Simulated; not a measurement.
# Relaxation around Lu on the Si site in SiO₂

Lu on the Si site in SiO₂, a crystal with space group P3₁21: charge state −1, in a supercell of 72 atoms. The atoms were relaxed with r²SCAN.

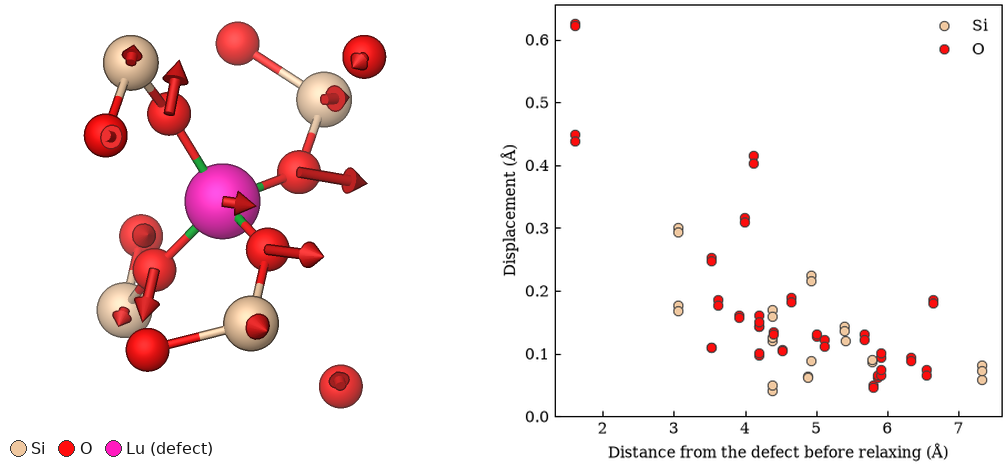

Left: the surroundings of the defect before relaxing, with arrows 2 times as long as the displacements. Right: how far each other atom moves.

The nearest neighbours of the Lu atom are four O. Their distance from it grows from 1.61 to 2.04 Å on average. Lu itself leaves the site's centre by 0.26 Å. The largest displacement of another atom is 0.63 Å; beyond 4.9 Å, half the shortest distance between a defect and its periodic image, no atom moves by more than 0.22 Å.

Run time: 2.9 min on 4 threads of Arm Neoverse V1, shared host (relaxation of atoms, r2SCAN, LuSi23O48, 72 atoms, charge -1, k-mesh 1×1×1, cutoff 500 eV).
